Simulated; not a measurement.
# Ge (ST12): relaxing cell and atoms and phonons

Aim: for Ge (ST12), 3 runs in a chain (relaxing cell and atoms and phonons).

Method: DFT PBE, scalar-relativistic, plane waves, PAW.

**The experiment to reproduce.**

Ge-III is a metastable tetragonal form of germanium, obtained on release of pressure. The values here were measured on a recovered sample that had been cut from a single-crystalline ingot and had become a slightly textured polycrystal [1].

Rietveld refinement of its X-ray diffraction pattern confirmed the tetragonal structure and gave a = 5.927 ± 0.002 Å and c = 6.969 ± 0.006 Å, similar to earlier reports for this phase [1]. The cell volume is 244.8 ± 0.5 Å³ for 12 atoms [1], which makes Ge-III roughly 10% denser than ordinary diamond-type germanium. The atoms occupy two inequivalent sites, one on the special position (x, x, 0) and the other in a general position [1], so a calculation has four free internal coordinates to relax along with a and c. The enantiomorphic space group P4₁2₁2 describes the mirror image of the same structure and must give the same energy and phonon frequencies.

Raman spectra taken at several spots on the same sample showed a low group of lines (88, 99 and 149 cm⁻¹), a middle group (185, 191, 212, 228 and 244 cm⁻¹) and a separate line at 273 cm⁻¹ [1]. Diamond-type germanium has a single first-order Raman line, at a higher frequency than any of these, so the nine peaks are best compared with zone-centre modes of Ge-III. Their intensities changed strongly from spot to spot [1], which makes the positions a better test of a calculation than the relative heights.

A tenth peak, at 300 cm⁻¹ [1], is doubtful as a mode of Ge-III. It coincides with the first-order line of diamond-type germanium and may come from a remnant of that phase, so it should not be used to judge the highest calculated frequency.

Sources

[1] "Dramatic Changes in Thermoelectric Power of Germanium under Pressure: Printing n–p Junctions by Applied Stress" (2017, doi:10.1038/srep44220)

Compared below:

From “Dramatic Changes in Thermoelectric Power of Germanium under Pressure: Printing n–p Junctions by Applied Stress”, 2017, pmc:5349603, for a bulk crystal of Ge: Raman line 88 cm⁻¹.

“Properties of the exotic metastable ST12 germanium allotrope”, 2017, pmc:5216117 reports, for a bulk crystal of Ge: lattice constant a 5.93284 ± 0.00006 Å; lattice constant c 6.9797 ± 0.0001 Å.

How close the calculation comes is told below.

## Step 1: Starting point

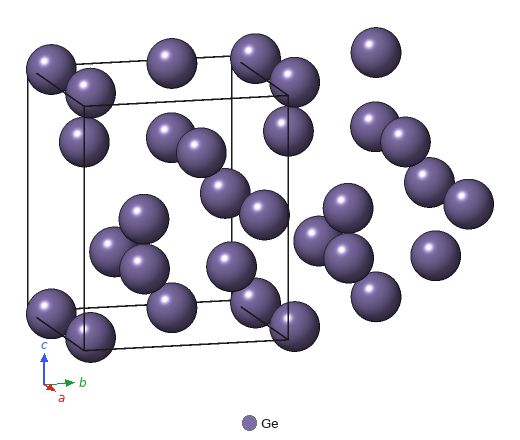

The starting structure, seen slightly off an axis (germanium purple). 1×2×1 cells are drawn. Atoms on the faces are drawn again on the opposite ones.

As a file:

```xyz
12
Lattice="5.9270 0.0000 0.0000 0.0000 5.9270 0.0000 0.0000 0.0000 6.9690" Properties=species:S:1:pos:R:3 pbc="T T T"
Ge    0.5394    0.5394    0.0000
Ge    2.4241    3.5029    5.2268
Ge    5.3876    5.3876    3.4845
Ge    3.5029    2.4241    1.7423
Ge    1.0254    2.2404    1.7701
Ge    0.7231    3.9889    0.0279
Ge    4.9016    3.6866    5.2546
Ge    5.2039    1.9381    3.5124
Ge    3.9889    0.7231    6.9411
Ge    3.6866    4.9016    1.7144
Ge    1.9381    5.2039    3.4566
Ge    2.2404    1.0254    5.1989
```

## Step 2: Cell and atoms relaxed at 0 GPa

The input, input.yaml:

```yaml
crystal:
  lattice:
    - [5.927, 0.0, 0.0]
    - [0.0, 5.927, 0.0]
    - [0.0, 0.0, 6.969]
  atoms:
    - { symbol: Ge, position: [0.091, 0.091, 0.0] }
    - { symbol: Ge, position: [0.409, 0.591, 0.75] }
    - { symbol: Ge, position: [0.909, 0.909, 0.5] }
    - { symbol: Ge, position: [0.591, 0.409, 0.25] }
    - { symbol: Ge, position: [0.173, 0.378, 0.254] }
    - { symbol: Ge, position: [0.122, 0.673, 0.004] }
    - { symbol: Ge, position: [0.827, 0.622, 0.754] }
    - { symbol: Ge, position: [0.878, 0.327, 0.504] }
    - { symbol: Ge, position: [0.673, 0.122, 0.996] }
    - { symbol: Ge, position: [0.622, 0.827, 0.246] }
    - { symbol: Ge, position: [0.327, 0.878, 0.496] }
    - { symbol: Ge, position: [0.378, 0.173, 0.746] }
scf:
  occupations: { method: gaussian, width: 0.01 }
output:
  forces: true
  stress: true
  eigenvalues: true
  write_density: true
  write_potential: true
  elf: true
  volumetric_format: npy
hamiltonian:
  xc: pbe
basis:
  ecutwfc: 450
kpoints:
  mp_grid: { grid: [6, 6, 6] }
relax:
  f_tol: 0.001
  max_steps: 60
  cell: { stress_tol: 0.02, p_target: 0 }
```

The run is started by

```sh
dft run input.yaml --threads 3 --pin off --max-ram 9216MiB --backend cpu --events-out ev --progress --plain --runs-dir out
```

The program printed:

```text
Warning: RAYON_NUM_THREADS=3 ignored (pool sized by the plan → 3); use --threads N
Engine: dft, x86_64-unknown-linux-gnu
Pseudopotentials: kind: paw
Pseudopotential: Ge, paw, valence charge 14, recommended cutoff 420 eV (normal), Ge.paw
Functional definition: PBE
  parameter kappa = 0.804
  parameter beta = 0.06672455060314922
  exchange = pbe_x(kappa = kappa, mu = beta*pi^2/3)
  correlation = pbe_c(beta = beta)
Crystal: 12 atoms, lattice volume = 244.816 Å³
Basis set: ecut = 450 eV, 5301 PW (Γ), exchange–correlation on 90×90×100 points (8 copies of the dense FFT grid, shifted against one another)
Bands: 101, of which v1, the nominal top of the filled ones, is band 84 counted from 1 (83 counted from 0)
Symmetry: 8 space group operations
Space group: P43212 (ITA 96), of the structure as read, at distance tolerance 6.3e-5 Å
k-points: 40 of 216 (time reversal used)
Non-local potential: Ge, projectors of the file, l = 0: 2, l = 1: 2, l = 2: 3, l = 3: 1
PAW form: soft (Blöchl's): semilocal exchange-correlation on the pseudo side does not see the compensation charge
PAW one-centre angular grid: Ge, 590 points (default); XC on 64 Gauss nodes
Initial density: superposition of atomic densities (neutral atoms: chi_scale 0, normalization atom), corrected by the library's trained network
Initial wavefunctions: pseudopotential atomic-orbital guess
Functional: x = pbe(κ = 0.804, μ = 0.2195149727645171), c = pbe(β = 0.06672455060314922)
SCF iter   1: F=—  HF=-51537.937798 eV  |F-HF|=—  |Δ(HF+E_count)|=         —  Δρ=1.68e-3  dr2=5.20e-3  ethr=1.77e-3  ⟨swp⟩=6.0  Hψ=14416  notcnv=0  defer=9
preconditioner: auto → Resta (q_TF=auto, 2.562 Å⁻¹)  ε∞=2.9  [insulator: Δε(μ)=0.520 eV  Ē_g=22.388 eV  σ=0.010 eV  W_gap=1.00  n_scr=80 (ndim 8)  ℏωp=30.8 eV  f_vac=0.000  D(μ)=0.00/eV (n_scr^D=0)  ε∞_Penn≈2.9]
SCF iter   2: F=—  HF=-51537.933544 eV  |F-HF|=—  |Δ(HF+E_count)|=   4.25e-3  Δρ=9.56e-4  dr2=1.68e-3  ethr=3.10e-6  ⟨swp⟩=2.0  Hψ=8271  notcnv=0  defer=449
SCF iter   3: F=—  HF=-51537.933773 eV  |F-HF|=—  |Δ(HF+E_count)|=   2.28e-4  Δρ=4.41e-4  dr2=3.58e-4  ethr=1.00e-6  ⟨swp⟩=2.0  Hψ=7182  notcnv=0  defer=449
SCF iter   4: F=—  HF=-51537.933898 eV  |F-HF|=—  |Δ(HF+E_count)|=   1.26e-4  Δρ=1.46e-4  dr2=3.16e-5  ethr=2.13e-7  ⟨swp⟩=2.0  Hψ=4551  notcnv=0  defer=449
SCF iter   5: F=—  HF=-51537.933781 eV  |F-HF|=—  |Δ(HF+E_count)|=   1.17e-4  Δρ=1.57e-5  dr2=4.47e-7  ethr=1.88e-8  ⟨swp⟩=2.0  Hψ=6951  notcnv=0  defer=449
SCF iter   6: F=—  HF=-51537.933782 eV  |F-HF|=—  |Δ(HF+E_count)|=   3.56e-7  Δρ=6.09e-6  dr2=8.30e-8  ethr=5.95e-11  ⟨swp⟩=12.1  Hψ=31803  notcnv=0
SCF iter   7: F=-51537.933782 eV  HF=-51537.933782 eV  |F-HF|=4.71e-9  |Δ(HF+E_count)|=   8.27e-8  Δρ=2.22e-6  dr2=5.79e-9  ethr=4.94e-11  ⟨swp⟩=7.0  Hψ=21830  notcnv=0
SCF 1 converged in 7 iterations: F = -51537.933782 eV  dr2 = 5.79e-9
relax step   1: F+E_penalty+E_count = -51537.93378171 eV  Δ(F+E_penalty+E_count) = +0.000e0 eV  max|allowed force component| = 1.865e-1 eV/Å  Δτ_max = 0.0000 Å  P = +3.631 GPa  Ω = 244.816 Å³  (7 SCF iters, dr2 threshold 1.00e-7 eV, accepted)
[... from here on, the SCF cycles and remarks between the steps are left out ...]
relax step   2: F+E_penalty+E_count = -51538.08453124 eV  Δ(F+E_penalty+E_count) = -1.507e-1 eV  max|allowed force component| = 6.080e-2 eV/Å  Δτ_max = 0.0682 Å  P = -0.144 GPa  Ω = 260.698 Å³  energy of the carried Pulay correction = -3.103e-3 eV  (6 SCF iters, dr2 threshold 1.20e-6 eV, accepted)
relax step   3: F+E_penalty+E_count = -51538.10136885 eV  Δ(F+E_penalty+E_count) = -1.684e-2 eV  max|allowed force component| = 2.857e-2 eV/Å  Δτ_max = 0.0286 Å  P = -0.024 GPa  Ω = 259.117 Å³  energy of the carried Pulay correction = -2.803e-3 eV  (5 SCF iters, dr2 threshold 4.99e-7 eV, accepted)
relax step   4: F+E_penalty+E_count = -51538.10341472 eV  Δ(F+E_penalty+E_count) = -2.046e-3 eV  max|allowed force component| = 9.465e-3 eV/Å  Δτ_max = 0.0108 Å  P = +0.038 GPa  Ω = 258.423 Å³  energy of the carried Pulay correction = -2.671e-3 eV  (5 SCF iters, dr2 threshold 9.23e-8 eV, accepted)
relax step   5: F+E_penalty+E_count = -51538.10360227 eV  Δ(F+E_penalty+E_count) = -1.875e-4 eV  max|allowed force component| = 2.195e-3 eV/Å  Δτ_max = 0.0041 Å  P = +0.010 GPa  Ω = 258.398 Å³  energy of the carried Pulay correction = -2.666e-3 eV  (5 SCF iters, dr2 threshold 8.16e-9 eV, accepted)
relax step   6: F+E_penalty+E_count = -51538.10361397 eV  Δ(F+E_penalty+E_count) = -1.170e-5 eV  max|allowed force component| = 9.965e-4 eV/Å  Δτ_max = 0.0014 Å  P = +0.003 GPa  Ω = 258.426 Å³  energy of the carried Pulay correction = -2.671e-3 eV  (5 SCF iters, dr2 threshold 4.21e-9 eV, accepted)
relax step   7: F+E_penalty+E_count = -51538.10625131 eV  Δ(F+E_penalty+E_count) = -2.637e-3 eV  max|allowed force component| = 9.795e-4 eV/Å  Δτ_max = 0.0000 Å  P = +0.001 GPa  Ω = 258.426 Å³  stress off target by 1.97e-3 GPa  SCF on the basis re-selected at this cell (its energy is not comparable with the rows above)  (7 SCF iters)
basis re-selected at this cell: Δ(F+E_penalty+E_count) = -2.637e-3 eV, ΔP = -0.002 GPa vs the last step (what re-selecting the basis moved, of the pressure what is left beyond the Pulay correction that the steps carried, after the strain that the cell walked since its last selection, with what the two solves' SCF thresholds leave and, on support functions, any second-order correction that the steps lacked; it is no measure of the basis error at this ecutwfc). This SCF's stress stands 1.97e-3 GPa from its target on what of the cell is left free (relax.cell.stress_tol is 2.00e-2 GPa) and its largest allowed force component is 9.79e-4 eV/Å (relax.f_tol is 1.00e-3 eV/Å): within both
SCF converged after 7 iterations
Free energy (F): -51538.106251 eV
Harris-Foulkes:  -51538.106251 eV  (|F-HF|=7.28e-12)
Internal energy: -51538.106251 eV  (E = F + TS)
E sigma→0 (E₀):  -51538.106251 eV
Fermi energy:    8.779340 eV
--- Per-component energies (eV) ---
  E_band       = -1685.144267
  E_kinetic    = 1327.877874
  E_local      = -28278.001309  (includes V_loc(G=0)·N_el)
  E_nonlocal   = 5011.140908
  E_hartree    = 12380.290730
  E_xc         = -903.838234
  E_vxc        = -771.075219  (∫ρ·V_xc dr)
  E_paw        = -24227.827786  (= ΣΔE_a)
  E_vpaw       = -3735.668619  (= ΣTr[D̂ρ^β])
  E_aug_tail   = 0.000075  (compensation charges beyond the density's cutoff)
  E_ewald      = -16847.748508
  E_smearing   = -0.000000  (= −TS)
  E_closure    = 0.000000  (closes the sum)
  Σ components = -51538.106251   (vs F -51538.106251, Δ=0.00e0)
--- Forces (eV/Å), atoms counted from 1 ---
  atom   1  Ge     0.00083815     0.00083815    -0.00000000
  atom   2  Ge    -0.00083815     0.00083815     0.00000000
  atom   3  Ge    -0.00083815    -0.00083815     0.00000000
  atom   4  Ge     0.00083815    -0.00083815    -0.00000000
  atom   5  Ge     0.00097946     0.00063773    -0.00032000
  atom   6  Ge    -0.00063773     0.00097946    -0.00032000
  atom   7  Ge    -0.00097946    -0.00063773    -0.00032000
  atom   8  Ge     0.00063773    -0.00097946    -0.00032000
  atom   9  Ge     0.00097946    -0.00063773     0.00032000
  atom  10  Ge    -0.00063773    -0.00097946     0.00032000
  atom  11  Ge    -0.00097946     0.00063773     0.00032000
  atom  12  Ge     0.00063773     0.00097946     0.00032000
  max |Σ_I F_I| component: 1.12e-16 eV/Å
--- Stress (GPa, compression-positive) ---
        0.001972       0.000000       0.000000
        0.000000       0.001972       0.000000
        0.000000       0.000000      -0.001125
  P = ⅓ Tr σ = 0.0009 GPa (0.009 kbar)
--- Band table (eV; the first three rows and the last of 40) ---
  k-point 0: bands = ["-15.6977", "-15.6746", "-15.6746", "-15.6594", "-15.6590", "-15.6590", "-15.6587", "-15.6438", "-15.6438", "-15.6406", "-15.6398", "-15.6343", "-15.6328", "-15.6102", "-15.5986", "-15.5971", "-15.5971", "-15.5792", "-15.5738", "-15.5738", "-15.5702", "-15.5702", "-15.5688", "-15.5656", "-15.5452", "-15.5448", "-15.5429", "-15.5429", "-15.5388", "-15.5223", "-15.5223", "-15.5117", "-15.5053", "-15.5003", "-15.5003", "-15.4891", "-15.4891", "-15.4885", "-15.4869", "-15.4834", "-15.4781", "-15.4597", "-15.4597", "-15.4565", "-15.4397", "-15.4397", "-15.4320", "-15.4320", "-15.4250", "-15.4219", "-15.4192", "-15.4061", "-15.3990", "-15.3990", "-15.3975", "-15.3969", "-15.3873", "-15.3580", "-15.3580", "-15.3442", "-3.5645", "-1.2630", "-1.2630", "-0.4353", "0.1887", "0.1887", "0.2402", "2.3464", "2.8057", "2.8057", "2.9296", "3.3457", "4.9082", "5.1221", "5.1221", "5.4054", "5.6547", "5.9762", "5.9762", "6.9197", "7.6528", "7.7068", "7.7068", "8.3839", "10.0299", "10.2517", "10.2517", "11.1870", "11.9200", "12.0911", "12.1373", "12.6946", "12.6946", "12.7488", "13.2467", "13.2467", "14.4423", "14.4462", "14.8736", "14.8736", "15.0829"]
[... 3 lines left out ...]
--- Relaxed structure (6 steps of the walk, 6 accepted, 1 SCFs on fresh bases) ---
  F+E_penalty+E_count = -51538.10625131 eV   max|allowed force component| = 9.795e-4 eV/Å   (the final SCF, on the basis selected at the relaxed cell)
  cell:  # Å, volume = 258.4259 Å³
    - [6.018779497273374, 3.284488999412862e-33, -6.436914380776191e-18]
    - [3.6494322215698473e-34, 6.018779497273374, 3.558182962226173e-33]
    - [-7.568560202400755e-18, 4.183723393683182e-33, 7.133771269165623]
  atoms:
    - { symbol: Ge, position: [0.08707548440047058, 0.08707548440047058, -7.045274011236434e-22] }
    - { symbol: Ge, position: [0.41292451559952936, 0.5870754844004706, 0.75] }
    - { symbol: Ge, position: [0.9129245155995294, 0.9129245155995294, 0.5] }
    - { symbol: Ge, position: [0.5870754844004706, 0.41292451559952936, 0.25] }
    - { symbol: Ge, position: [0.17041103838647106, 0.3703536505941097, 0.25175291594956567] }
    - { symbol: Ge, position: [0.12964634940589034, 0.6704110383864712, 0.0017529159495656352] }
    - { symbol: Ge, position: [0.8295889616135289, 0.6296463494058904, 0.7517529159495656] }
    - { symbol: Ge, position: [0.8703536505941097, 0.32958896161352896, 0.5017529159495656] }
    - { symbol: Ge, position: [0.6704110383864712, 0.12964634940589034, 0.9982470840504346] }
    - { symbol: Ge, position: [0.6296463494058904, 0.8295889616135289, 0.24824708405043436] }
    - { symbol: Ge, position: [0.32958896161352896, 0.8703536505941097, 0.49824708405043444] }
    - { symbol: Ge, position: [0.3703536505941097, 0.17041103838647106, 0.7482470840504346] }
```

It took 4.8 min on 3 threads of Intel Xeon Platinum 8259CL at 2.50GHz (Skylake/Cascade Lake), shared host; peak memory 1.4 GiB.

Step by step:

```
step  E - E(step 1) (eV/cell)  largest force component (eV/Å)  pressure (GPa)  volume (Å³)
   1                   0.0000                          0.1865            3.63       244.82
   2                  -0.1507                          0.0608           -0.14       260.70
   3                  -0.1676                          0.0286           -0.02       259.12
   4                  -0.1696                          0.0095            0.04       258.42
   5                  -0.1698                          0.0022            0.01       258.40
   6                  -0.1698                          0.0010            0.00       258.43
   7                  -0.1725                          0.0010            0.00       258.43
```

Step 1 is the start. Step 7 repeats the geometry before it on a plane-wave basis chosen anew for that cell, so its energy need not be comparable with the rows above.

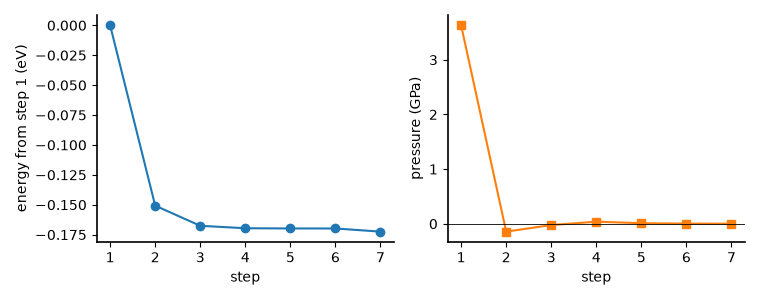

Energy and pressure along the relaxation.

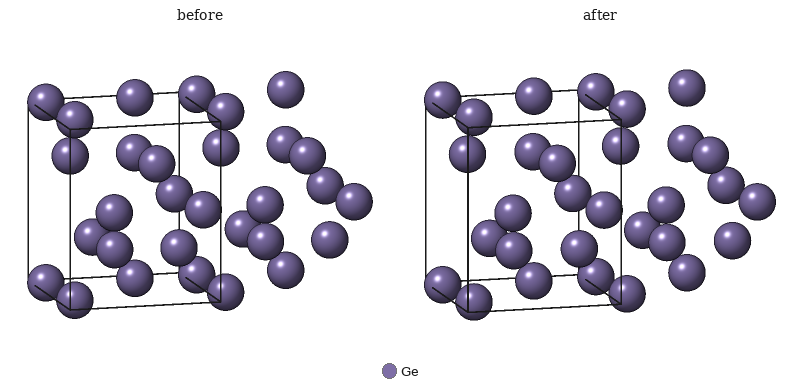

The structure before (left) and after (right) the relaxation, drawn at the same scale.

«Before» is this run's own start.

|  | before | after | change |
| --- | --- | --- | --- |
| a (Å) | 5.927 | 6.019 | +1.5 % |
| b (Å) | 5.927 | 6.019 | +1.5 % |
| c (Å) | 6.969 | 7.134 | +2.4 % |
| volume (Å³/atom) | 20.40 | 21.54 | +5.6 % |
| shortest distance (Å) | 2.484 | 2.521 | +1.5 % |
| space group (0.01 Å) | P4_32_12 | P4_32_12 | same |

The run keeps the 8 symmetry operations of the start, so it could not have lowered the symmetry.

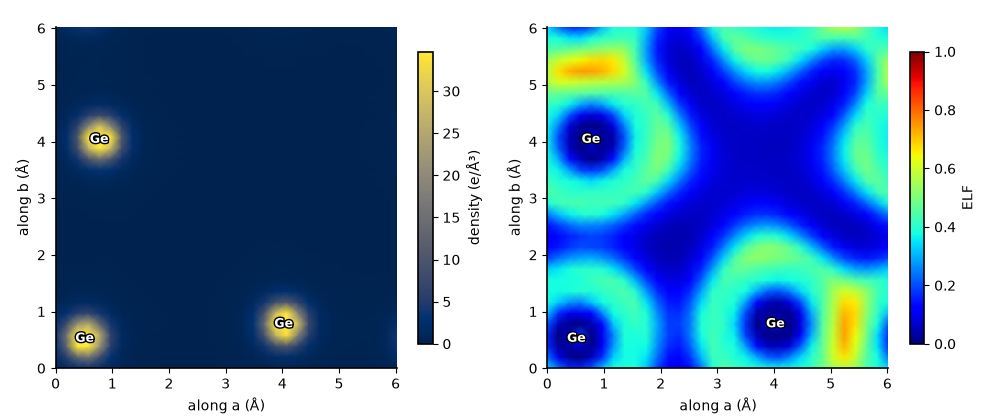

Density (left) and ELF (right) in a lattice plane of the grid's cell (edges 6.02 and 6.02 Å, at 0.002 of the third edge), which holds Ge. Only atoms in the plane are labelled; the density scale stops at 34.70 e/Å³. Both are smooth fields of the valence electrons: close to the nuclei they are not physical.

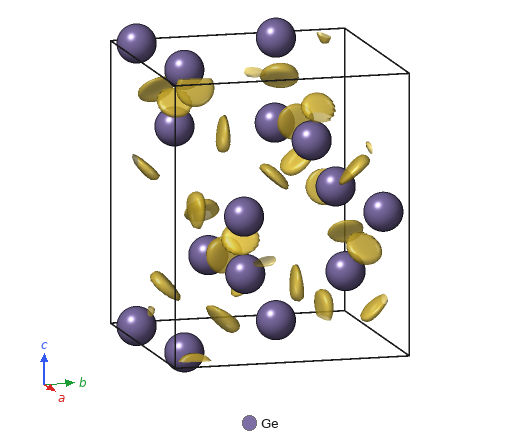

Surface of ELF = 0.70, drawn in one cell.

Maxima of ELF outside the ion cores: 0.76 on the Ge–Ge line, 1.3 Å from Ge.

[end of part 1 of 3]
